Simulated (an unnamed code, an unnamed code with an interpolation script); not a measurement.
# Cu2O (Cuprite): what limits a Wannier interpolation of GW

Wanted: errors and cost of interpolated bands of Cu2O (Cuprite) under coarser or faulty settings.

Calculated with the unnamed code; maximally localised Wannier functions, LDA, plane waves, PAW; PAW set soft_1.

The database entry behind the starting cell differs from later determinations by our own check (0.1 to 0.3 % short, probably kX units), so it need not match the best structure at ambient conditions.

In doubt: one-shot GW on d or f shells is unsure (steps 5, 6), so the values of those runs are not to be relied on.

### 1. Set-up

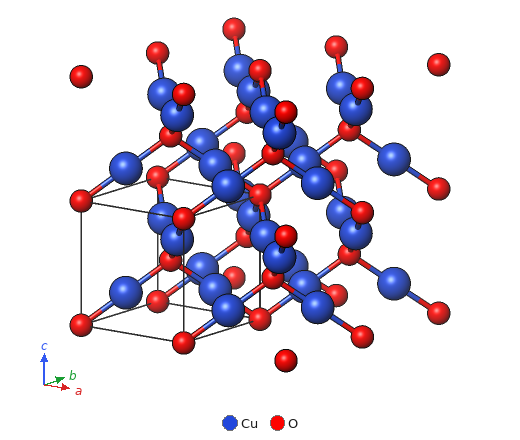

The starting structure, seen from a free direction (copper blue, oxygen red). 2×2×2 cells are drawn. Bonds to atoms that aren't drawn are left out. Some periodic images of atoms are drawn too.

The cell and positions come from the Crystallography Open Database and are kept as given unless a step says otherwise.

### 2. Wannier model on 8×8×8

Localised functions give a small Hamiltonian that interpolates between mesh points at no cost.

input.yaml

```yaml
crystal:
  lattice:
    - [4.26, 0.0, 0.0]
    - [0.0, 4.26, 0.0]
    - [0.0, 0.0, 4.26]
  atoms:
    - { symbol: Cu, position: [0.25, 0.25, 0.25] }
    - { symbol: Cu, position: [0.25, 0.75, 0.75] }
    - { symbol: Cu, position: [0.75, 0.75, 0.25] }
    - { symbol: Cu, position: [0.75, 0.25, 0.75] }
    - { symbol: O, position: [0.0, 0.0, 0.0] }
    - { symbol: O, position: [0.5, 0.5, 0.5] }
kpoints:
  mp_grid: { grid: [4, 4, 4] }
hamiltonian:
  xc: lda
  pseudopotentials: { kind: paw, paw: { folder: soft_1 }, xc_functional: pbe }
scf:
  occupations: { method: fixed }
  n_extra_bands: 41
output:
  wannier:
    kmesh: [8, 8, 8]
    projections:
      - { species: Cu, l: s, shell: 4 }
      - { species: Cu, l: d, shell: 3 }
      - { species: O, l: p, shell: 2 }
    minimise: true
    write_hr: true
    seedname: w
    conv_tol: 1.0e-06
    max_iter: 20000
    stability_check: false
    disentanglement:
      window: [2.67, 19.65]
      frozen_window: [2.67, 11.4]
      conv_tol: 1.0e-08
```

Launch:

```bash
dft run input.yaml --threads 3 --pin off --max-ram 92160MiB --backend cuda --events-out ev --progress --plain --runs-dir out --devices 1 --max-vram 13GiB
```

Numbers of over 12 decimals in the logs are rounded to 6 here.

Output:

```text
scf.n_extra_bands = 41 over 44 filled bands (N_el = 88.0): the run solves 85 bands
GPUs: using 1 of 1 available (devices: 1).
Engine: dft, x86_64-unknown-linux-gnu
Pseudopotentials: kind: paw
Pseudopotential: Cu, paw, valence charge 19, recommended cutoff 420 eV (normal), soft_1/Cu.paw
Pseudopotential: O, paw, valence charge 6, recommended cutoff 420 eV (normal), soft_1/O.paw
Functional definition: SPW92
  exchange = slater_x
  correlation = pw_c
device memory: the entry about to start is reckoned to put 2.2 GiB on a device that reports 51.1 GiB free (of which the cap on the GPU budget leaves the run 13.0 GiB)
GPU FFT provider: cuFFT
GPU libraries: cuBLAS 13.8.2, cuFFT 12.4.0, cuSOLVER 12.3.4
Crystal: 6 atoms, lattice volume = 77.309 Å³
Basis set: ecut = 420 eV, 1503 PW (Γ)
Bands: 85, of which v1, the nominal top of the filled ones, is band 44 counted from 1 (43 counted from 0)
Symmetry: 48 space group operations
Space group: Pn-3m (ITA 224), of the structure as read, at distance tolerance 4.3e-5 Å
k-points: 10 of 64
Non-local potential: Cu, projectors of the file, l = 0: 3, l = 1: 2, l = 2: 3, l = 3: 1
Non-local potential: O, projectors of the file, l = 0: 2, l = 1: 2, l = 2: 1
PAW form: soft (Blöchl's): semilocal exchange-correlation on the pseudo side does not see the compensation charge
PAW frozen core: Cu, regenerated for the run's functional, and the local potential with it (the file was generated under x = pbe(κ = 0.804, μ = 0.219515), c = pbe(β = 0.066725))
PAW frozen core: O, regenerated for the run's functional, and the local potential with it (the file was generated under x = pbe(κ = 0.804, μ = 0.219515), c = pbe(β = 0.066725))
PAW one-centre angular grid: Cu, 590 points (default); XC on 64 Gauss nodes
PAW one-centre angular grid: O, 110 points (default); XC on 64 Gauss nodes
Initial density: superposition of atomic densities (chi_scale 0.1, normalization cell, long waves kept (reshape's long-wave potential 0.00 eV rms))
Initial wavefunctions: pseudopotential atomic-orbital guess
GPU buffer pool allocated for 27000 grid points (all kernels)
GPU transforms: local potential and band sums: pruned to the plane-wave sphere, on 30×30×30
Functional: x = slater, c = lda
SCF iter   1: F=—  HF=-27330.939188 eV  |F-HF|=—  |Δ(HF+E_count)|=         —  Δρ=8.97e-2  dr2=3.33e0  ethr=3.10e-3  ⟨swp⟩=4.0  Hψ=2598  notcnv=0  defer=358
preconditioner: auto → Resta (q_TF=auto, 2.788 Å⁻¹)  ε∞=2.9  [insulator: Δε(μ)=0.609 eV  Ē_g=23.116 eV  n_scr=26 (ndim 8)  ℏωp=31.6 eV  f_vac=0.004  ε∞_Penn≈2.9]
SCF iter   2: F=—  HF=-27330.548784 eV  |F-HF|=—  |Δ(HF+E_count)|=   3.90e-1  Δρ=2.77e-2  dr2=2.35e-1  ethr=3.10e-3  ⟨swp⟩=2.3  Hψ=1273  notcnv=0  defer=374
SCF iter   3: F=—  HF=-27330.533531 eV  |F-HF|=—  |Δ(HF+E_count)|=   1.53e-2  Δρ=3.49e-2  dr2=4.50e-1  ethr=2.68e-4  ⟨swp⟩=2.0  Hψ=1018  notcnv=0  defer=384
SCF iter   4: F=—  HF=-27330.548249 eV  |F-HF|=—  |Δ(HF+E_count)|=   1.47e-2  Δρ=2.02e-2  dr2=2.10e-1  ethr=2.68e-4  ⟨swp⟩=2.3  Hψ=1225  notcnv=0  defer=384
SCF iter   5: F=—  HF=-27330.491238 eV  |F-HF|=—  |Δ(HF+E_count)|=   5.70e-2  Δρ=3.98e-3  dr2=7.38e-3  ethr=2.39e-4  ⟨swp⟩=2.0  Hψ=799  notcnv=0  defer=386
SCF iter   6: F=—  HF=-27330.489296 eV  |F-HF|=—  |Δ(HF+E_count)|=   1.94e-3  Δρ=7.25e-4  dr2=2.10e-4  ethr=8.39e-6  ⟨swp⟩=2.0  Hψ=1146  notcnv=0  defer=385
SCF iter   7: F=—  HF=-27330.489706 eV  |F-HF|=—  |Δ(HF+E_count)|=   4.10e-4  Δρ=1.16e-4  dr2=8.64e-6  ethr=2.38e-7  ⟨swp⟩=2.0  Hψ=776  notcnv=0  defer=347
SCF iter   8: F=—  HF=-27330.489793 eV  |F-HF|=—  |Δ(HF+E_count)|=   8.67e-5  Δρ=3.77e-5  dr2=4.24e-7  ethr=9.82e-9  ⟨swp⟩=2.0  Hψ=870  notcnv=0  defer=344
SCF iter   9: F=-27330.489793 eV  HF=-27330.489793 eV  |F-HF|=7.42e-9  |Δ(HF+E_count)|=   3.31e-7  Δρ=1.70e-5  dr2=9.14e-8  ethr=1.14e-10  ⟨swp⟩=10.1  Hψ=4882  notcnv=0
SCF 1 converged in 9 iterations: F = -27330.489793 eV  dr2 = 9.14e-8
[...]
device memory: the entry about to start is reckoned to put 2.7 GiB on a device that reports 51.0 GiB free (of which the cap on the GPU budget leaves the run 13.0 GiB)
NSCF: frozen V_eff on 10 k-points
[...]
device memory: the entry about to start is reckoned to put 2.0 GiB on a device that reports 51.0 GiB free (of which the cap on the GPU budget leaves the run 13.0 GiB)
NSCF: frozen V_eff on 38 k-points
the Wannier pass solved 38 of the 512 points of its mesh, and has the states at the others by symmetry: states obtained by the crystal's operations at points that were solved too leave a residual of 3.14e-13 eV (read by the count's bands and the next), within 5.56e-6 eV
SCF converged after 9 iterations
Free energy (F): -27330.489793 eV
Harris-Foulkes:  -27330.489793 eV  (|F-HF|=7.42e-9)
Internal energy: -27330.489793 eV  (E = F + TS)
E sigma→0 (E₀):  -27330.489793 eV
Fermi energy:    10.270151 eV
--- Per-component energies (eV) ---
  E_band       = -1876.984378
  E_kinetic    = 1375.818301
  E_local      = -21563.025614  (includes V_loc(G=0)·N_el)
  E_nonlocal   = 3704.134659
  E_hartree    = 9105.677085
  E_xc         = -408.153179
  E_vxc        = -527.496805  (∫ρ·V_xc dr)
  E_paw        = -7296.679985  (= ΣΔE_a)
  E_vpaw       = -3077.820779  (= ΣTr[D̂ρ^β])
  E_aug_tail   = 0.005602  (compensation charges beyond the density's cutoff)
  E_ewald      = -12250.259150
  E_core_change = 1.992487  (= ΣΔE_core)
  E_smearing   = -0.000000  (= −TS)
  E_closure    = 0.000000  (closes the sum)
  Σ components = -27330.489793   (vs F -27330.489793, Δ=0.00e0)
--- Band table (eV; the first three rows and the last of 10) ---
  k-point 0: bands = [... 40 lower, 8.7194, 10.2702, 10.2702, 10.2702, 10.8047, 11.4739, 11.4739, 18.1152, ... 37 higher]
  k-point 1: bands = [... 40 lower, 8.7291, 8.9034, 10.1170, 10.1170, 11.3328, 12.3942, 12.8494, 17.2210, ... 37 higher]
  k-point 2: bands = [... 40 lower, 9.0889, 9.0889, 9.8620, 9.8620, 12.5261, 12.5261, 14.4740, 14.4740, ... 37 higher]
  k-point 9: bands = [... 40 lower, 9.2520, 9.7036, 9.7036, 9.7036, 12.6889, 12.6889, 12.6889, 15.1101, ... 37 higher]
Wannier search: line search 1 of at most 20000: gauge-dependent spread (as the search counts it) 2.4332879 Å², largest recent change 2.7e-1 Å² against conv_tol 1.0e-6 Å², 0 stops escaped
```

Wall time 19 s (1 × NVIDIA H100 80GB HBM3 (shared by 6 runs) with 3 threads of AMD EPYC 7R13 (Zen 3), shared host); peak memory 1.5 GiB.

Numbers from this step:

```
gauge-invariant spread     : 30.05 Å²
diagonal spread            : 6.86e-4 Å²
off-diagonal spread        : 1.909 Å²
total spread               : 31.96 Å²
least projectability       : 0.3184
localisation steps         : 64
disentanglement steps      : 117
r.m.s. interpolation error : 0.005470 eV
r.m.s. error near the gap  : 0.007990 eV
```

Near the gap the model misses directly solved bands by 8.0 meV r.m.s. and by 84 meV at most in the window tested. This tests the starting bands, not the corrections carried with them.

### 3. Wannier model on 4×4×4

input.yaml, as its differences from that of step 2:

```diff
@@ -22,3 +22,3 @@
   wannier:
-    kmesh: [8, 8, 8]
+    kmesh: [4, 4, 4]
     projections:
```

Output:

```text
[...]
GPUs: using 1 of 1 available (devices: 1).
[...]
GPU FFT provider: cuFFT
GPU libraries: cuBLAS 13.8.2, cuFFT 12.4.0, cuSOLVER 12.3.4
Crystal: 6 atoms, lattice volume = 77.309 Å³
Basis set: ecut = 420 eV, 1503 PW (Γ)
Bands: 85, of which v1, the nominal top of the filled ones, is band 44 counted from 1 (43 counted from 0)
Symmetry: 48 space group operations
[...]
k-points: 10 of 64
[...]
GPU buffer pool allocated for 27000 grid points (all kernels)
[...]
SCF iter   1: F=—  HF=-27330.939188 eV  |F-HF|=—  |Δ(HF+E_count)|=         —  Δρ=8.97e-2  dr2=3.33e0  ethr=3.10e-3  ⟨swp⟩=4.0  Hψ=2598  notcnv=0  defer=358
[...]
SCF iter   9: F=-27330.489793 eV  HF=-27330.489793 eV  |F-HF|=7.42e-9  |Δ(HF+E_count)|=   3.31e-7  Δρ=1.70e-5  dr2=9.14e-8  ethr=1.14e-10  ⟨swp⟩=10.1  Hψ=4882  notcnv=0
SCF 1 converged in 9 iterations: F = -27330.489793 eV  dr2 = 9.14e-8
[...]
NSCF: frozen V_eff on 10 k-points
[...]
SCF converged after 9 iterations
Free energy (F): -27330.489793 eV
[...]
Internal energy: -27330.489793 eV  (E = F + TS)
E sigma→0 (E₀):  -27330.489793 eV
Fermi energy:    10.270151 eV
[...]
--- Band table (eV; the first three rows and the last of 10) ---
  k-point 0: bands = [... 40 lower, 8.7194, 10.2702, 10.2702, 10.2702, 10.8047, 11.4739, 11.4739, 18.1152, ... 37 higher]
  k-point 1: bands = [... 40 lower, 8.7291, 8.9034, 10.1170, 10.1170, 11.3328, 12.3942, 12.8494, 17.2210, ... 37 higher]
  k-point 2: bands = [... 40 lower, 9.0889, 9.0889, 9.8620, 9.8620, 12.5261, 12.5261, 14.4740, 14.4740, ... 37 higher]
  k-point 9: bands = [... 40 lower, 9.2520, 9.7036, 9.7036, 9.7036, 12.6889, 12.6889, 12.6889, 15.1101, ... 37 higher]
[...]
```

Wall time 6.8 s (1 × NVIDIA H100 80GB HBM3 (shared by 6 runs) with 3 threads); peak memory 1 GiB.

Numbers from this step:

```
gauge-invariant spread     : 26.86 Å²
diagonal spread            : 3.70e-4 Å²
off-diagonal spread        : 2.507 Å²
total spread               : 29.36 Å²
least projectability       : 0.3512
localisation steps         : 56
disentanglement steps      : 36
r.m.s. interpolation error : 0.02531 eV
r.m.s. error near the gap  : 0.03212 eV
```

Near the gap the model misses directly solved bands by 32.1 meV r.m.s. and by 299 meV at most in the window tested. This tests the starting bands, not the corrections carried with them.

Frozen up to 1.13 eV; above it the model need not follow the bands. Electronic bands along the path, in eV, zero at the valence-band top; v1 is the highest filled band, c1 the lowest empty one:

```
    point     v4     v3     v2     v1    c1    c2    c3    c4
        Γ  -1.55   0.00   0.00   0.00  0.53  7.84  7.84  7.84
        X  -1.18  -1.18  -0.41  -0.41  2.28  2.28  7.30  7.30
        M  -1.20  -1.20  -0.67  -0.67  1.89  1.89  4.88  4.88
        Γ  -1.55   0.00   0.00   0.00  0.53  7.84  7.84  7.84
        R  -1.02  -0.57  -0.57  -0.57  4.84  4.84  4.84  7.61
        X  -1.18  -1.18  -0.41  -0.41  2.28  2.28  7.30  7.30
jump to R  -1.02  -0.57  -0.57  -0.57  4.84  4.84  4.84  7.61
        M  -1.20  -1.20  -0.67  -0.67  1.89  1.89  4.88  4.88
```

The same for Kohn-Sham, solved directly:

```
point     v4     v3     v2     v1    c1    c2    c3    c4
    Γ  -1.55   0.00   0.00   0.00  0.53  1.20  1.20  7.84
    X  -1.18  -1.18  -0.41  -0.41  2.26  2.26  4.20  4.20
    M  -1.20  -1.20  -0.67  -0.67  1.89  1.89  3.83  3.83
    Γ  -1.55   0.00   0.00   0.00  0.53  1.20  1.20  7.84
    R  -1.02  -0.57  -0.57  -0.57  2.42  2.42  2.42  4.84
    X  -1.18  -1.18  -0.41  -0.41  2.26  2.26  4.20  4.20
    R  -1.02  -0.57  -0.57  -0.57  2.42  2.42  2.42  4.84
    M  -1.20  -1.20  -0.67  -0.67  1.89  1.89  3.83  3.83
```

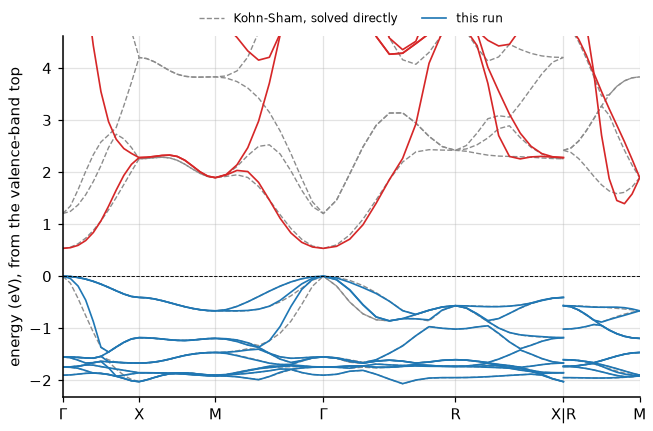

Electronic bands along the path; lines of filled and empty bands in two colours; dashed: Kohn-Sham, solved directly.

### 4. A faulty Wannier input

input.yaml, as its differences from that of step 3:

```diff
@@ -34,4 +34,4 @@
     disentanglement:
-      window: [2.67, 19.65]
-      frozen_window: [2.67, 11.4]
+      window: [2.67, 10.8]
+      frozen_window: [2.67, 10.6]
       conv_tol: 1.0e-08
```

Output:

```text
scf.n_extra_bands = 41 over 44 filled bands (N_el = 88.0): the run solves 85 bands
GPUs: using 1 of 1 available (devices: 1).
Engine: dft, x86_64-unknown-linux-gnu
Pseudopotentials: kind: paw
Pseudopotential: Cu, paw, valence charge 19, recommended cutoff 420 eV (normal), soft_1/Cu.paw
Pseudopotential: O, paw, valence charge 6, recommended cutoff 420 eV (normal), soft_1/O.paw
Functional definition: SPW92
  exchange = slater_x
  correlation = pw_c
device memory: the entry about to start is reckoned to put 2.2 GiB on a device that reports 61.7 GiB free (of which the cap on the GPU budget leaves the run 13.0 GiB)
GPU FFT provider: cuFFT
GPU libraries: cuBLAS 13.8.2, cuFFT 12.4.0, cuSOLVER 12.3.4
Crystal: 6 atoms, lattice volume = 77.309 Å³
Basis set: ecut = 420 eV, 1503 PW (Γ)
Bands: 85, of which v1, the nominal top of the filled ones, is band 44 counted from 1 (43 counted from 0)
Symmetry: 48 space group operations
Space group: Pn-3m (ITA 224), of the structure as read, at distance tolerance 4.3e-5 Å
k-points: 10 of 64
Non-local potential: Cu, projectors of the file, l = 0: 3, l = 1: 2, l = 2: 3, l = 3: 1
Non-local potential: O, projectors of the file, l = 0: 2, l = 1: 2, l = 2: 1
PAW form: soft (Blöchl's): semilocal exchange-correlation on the pseudo side does not see the compensation charge
PAW frozen core: Cu, regenerated for the run's functional, and the local potential with it (the file was generated under x = pbe(κ = 0.804, μ = 0.219515), c = pbe(β = 0.066725))
[...]
NSCF: frozen V_eff on 10 k-points
[...]
device memory: the entry about to start is reckoned to put 2.0 GiB on a device that reports 61.3 GiB free (of which the cap on the GPU budget leaves the run 13.0 GiB)
NSCF: frozen V_eff on 13 k-points
the Wannier pass solved 13 of the 64 points of its mesh, and has the states at the others by symmetry: states obtained by the crystal's operations at points that were solved too leave a residual of 3.96e-13 eV (read by the count's bands and the next), within 4.17e-6 eV
SCF converged after 9 iterations
Free energy (F): -27330.489793 eV
Harris-Foulkes:  -27330.489793 eV  (|F-HF|=7.42e-9)
Internal energy: -27330.489793 eV  (E = F + TS)
E sigma→0 (E₀):  -27330.489793 eV
Fermi energy:    10.270151 eV
--- Per-component energies (eV) ---
  E_band       = -1876.984378
  E_kinetic    = 1375.818301
  E_local      = -21563.025614  (includes V_loc(G=0)·N_el)
  E_nonlocal   = 3704.134659
  E_hartree    = 9105.677085
  E_xc         = -408.153179
  E_vxc        = -527.496805  (∫ρ·V_xc dr)
  E_paw        = -7296.679985  (= ΣΔE_a)
  E_vpaw       = -3077.820779  (= ΣTr[D̂ρ^β])
  E_aug_tail   = 0.005602  (compensation charges beyond the density's cutoff)
  E_ewald      = -12250.259150
  E_core_change = 1.992487  (= ΣΔE_core)
  E_smearing   = -0.000000  (= −TS)
  E_closure    = 0.000000  (closes the sum)
  Σ components = -27330.489793   (vs F -27330.489793, Δ=0.00e0)
--- Band table (eV; the first three rows and the last of 10) ---
  k-point 0: bands = [... 40 lower, 8.7194, 10.2702, 10.2702, 10.2702, 10.8047, 11.4739, 11.4739, 18.1152, ... 37 higher]
  k-point 1: bands = [... 40 lower, 8.7291, 8.9034, 10.1170, 10.1170, 11.3328, 12.3942, 12.8494, 17.2210, ... 37 higher]
  k-point 2: bands = [... 40 lower, 9.0889, 9.0889, 9.8620, 9.8620, 12.5261, 12.5261, 14.4740, 14.4740, ... 37 higher]
  k-point 9: bands = [... 40 lower, 9.2520, 9.7036, 9.7036, 9.7036, 12.6889, 12.6889, 12.6889, 15.1101, ... 37 higher]
```

The job ended after 6.7 s (1 × NVIDIA H100 80GB HBM3 (shared by 6 runs) with 3 threads; peak memory 0.91 GiB).

The self-consistent loop converged; the step after it was not made. The program's words: output.wannier: at mesh point 0 (counted from 0) output.wannier.disentanglement.window holds 26 states for 30 functions, beside 0 of inner shells that are left out. Raise the window's top, and output.wannier.disentanglement.top_band where it is typed. No Wannier file is written

The fault put into this input: an outer window with too few states.

### 5. G0W0: 4×4×4 mesh, 322 empty bands, screening to 150 eV, PAW set soft_1 files

Now the one-shot GW correction: screening in the RPA, then the self-energy of the levels asked for.

This step: G0W0 on LDA, plane waves, PAW; PAW set soft_1.

input.yaml, the sections that differ from step 4:

```yaml
scf:
  occupations: { method: fixed }
gw:
  n_empty_bands: 322
  ecut_chi: 150.0
  qp_bands: [v26, c1]
  screening: { model: contour_deformation }
# crystal, kpoints, hamiltonian: as in step 4
# output: removed
```

Output:

```text
GPUs: using 1 of 1 available (devices: 1).
[...]
GPU FFT provider: cuFFT
GPU libraries: cuBLAS 13.8.2, cuFFT 12.4.0, cuSOLVER 12.3.4
Crystal: 6 atoms, lattice volume = 77.309 Å³
Basis set: ecut = 420 eV, 1503 PW (Γ)
Bands: 53, of which v1, the nominal top of the filled ones, is band 44 counted from 1 (43 counted from 0)
Symmetry: 48 space group operations
[...]
k-points: 10 of 64
[...]
9    38      8.5358   -48.1560     9.9983   -38.1011  0.5778     8.4791     8.4792  root ?
[...]
9    42      9.7036   -41.5475     7.1335   -34.3351  0.6465     9.6245     9.6248  root
     9    43      9.7036   -41.5475     7.1335   -34.3351  0.6465     9.6245     9.6248  root
     9    44      9.7036   -41.5475     7.1335   -34.3351  0.6465     9.6245     9.6248  root
     9    45     12.6889    -9.2593    -3.8761   -13.5973  0.7476    13.1590    13.1509  root
[key lines of the parts left out:]
SCF converged after 9 iterations
Free energy (F): -27330.489793 eV
Fermi energy:    10.270154 eV
```

Elapsed: 23 s, on 1 × NVIDIA H100 80GB HBM3 (shared by 6 runs) with 3 threads; peak memory 1.3 GiB; 28 s of CPU time.

The G0W0 gap on the mesh is 1.380 eV.

### 6. G0W0: 2×2×2 mesh, 322 empty bands, screening to 150 eV, PAW set soft_1 files

input.yaml, as its differences from that of step 5:

```diff
@@ -13,3 +13,3 @@
 kpoints:
-  mp_grid: { grid: [4, 4, 4] }
+  mp_grid: { grid: [2, 2, 2] }
 hamiltonian:
```

Output:

```text
GPUs: using 1 of 1 available (devices: 1).
[...]
concurrent solve slots: 2 of 3 are kept, ahead of what memory takes: no pass of the eigensolver takes more rounds on 2
[...]
GPU FFT provider: cuFFT
GPU libraries: cuBLAS 13.8.2, cuFFT 12.4.0, cuSOLVER 12.3.4
Crystal: 6 atoms, lattice volume = 77.309 Å³
Basis set: ecut = 420 eV, 1503 PW (Γ)
[...]
3    41      9.3233   -45.2504     6.8849   -38.6730  0.5297     9.5986     9.6308  root ?
     3    42      9.7539   -41.7414     7.4975   -34.2480  0.6268     9.7581     9.7581  root
     3    43      9.7539   -41.7414     7.4975   -34.2480  0.6268     9.7581     9.7581  root
     3    44      9.7539   -41.7414     7.4975   -34.2480  0.6268     9.7581     9.7581  root
     3    45     12.7116    -9.0584    -4.2578   -13.6358  0.7241    13.0353    13.0313  root
[key lines of the parts left out:]
SCF converged after 9 iterations
Free energy (F): -27330.102670 eV
Fermi energy:    10.336242 eV
```

Run time: 8.4 s. Hardware: 1 × NVIDIA H100 80GB HBM3 (shared by 6 runs) with 3 threads; peak memory 1.1 GiB; 9.9 s of CPU time.

The G0W0 gap on the mesh is 1.175 eV.

(Part 1 of 2 ends here.)

[Paths, hosts, dates, memory and timing lines, banners, echoed tables and standing remarks are left out of the program output.]

[Logs are printed without paths, hosts, clocks, repeated set-up lines and the standing remarks that a program may print on its own settings, such as how far it seeks lower states.]

[Runs of the session that timed out or met a known fault of the program may be left out.]

[Hosts, paths, dates, database ids (printed as entryN), source tags and the programs' standing remarks are cut or masked in the printed files.]
